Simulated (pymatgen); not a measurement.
# X-ray and neutron powder patterns of Mn₃AgN

Mn₃AgN, cubic, space group Pm3̄m (No. 221); a = 4.019 Å. The two patterns below are simulations from the same structure, for Cu Kα radiation (1.5418 Å) and neutrons of 1.5402 Å (without magnetic scattering). The axis Q = 4π sin θ/λ doesn’t depend on the wavelength, so lines of the same planes stand at the same place.

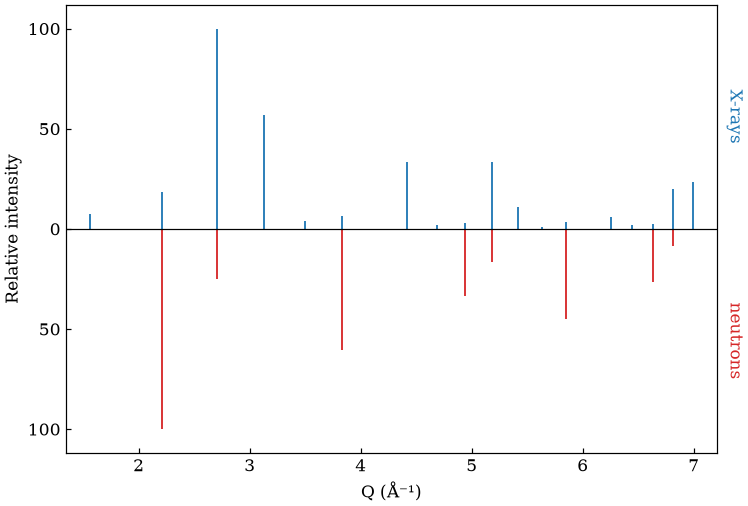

In the range that both cover, (111) (d = 2.321 Å) is the strongest line with X-rays and (110) (d = 2.842 Å) with neutrons. (110) goes from 19 % with X-rays to 100 % with neutrons. (111) goes from 100 % with X-rays to 25 % with neutrons. X-rays scatter from electrons, so Ag with 47 of them outweighs N with 7, and the atoms' scattering falls off towards high Q. Neutrons scatter from nuclei, without such a fall-off, and with scattering lengths that have nothing to do with the number of electrons: 5.9 fm for Ag, −3.7 fm for Mn and 9.4 fm for N. The negative sign of Mn means a phase opposite to that of the other nuclei. The X-ray pattern was computed with the atoms at rest, the neutron pattern with B factors of 1.0 to 2.0 Å². Both patterns are scaled to their strongest line in the range shown; lines under about 1 % are missing.

What the underlying runs cost (pymatgen, Mn3AgN), all on 1 thread of Arm Neoverse V1, shared host:

| run | wall time |
| --- | --- |
| X-ray powder pattern | 2.3 s |
| neutron powder pattern | 1.6 s |
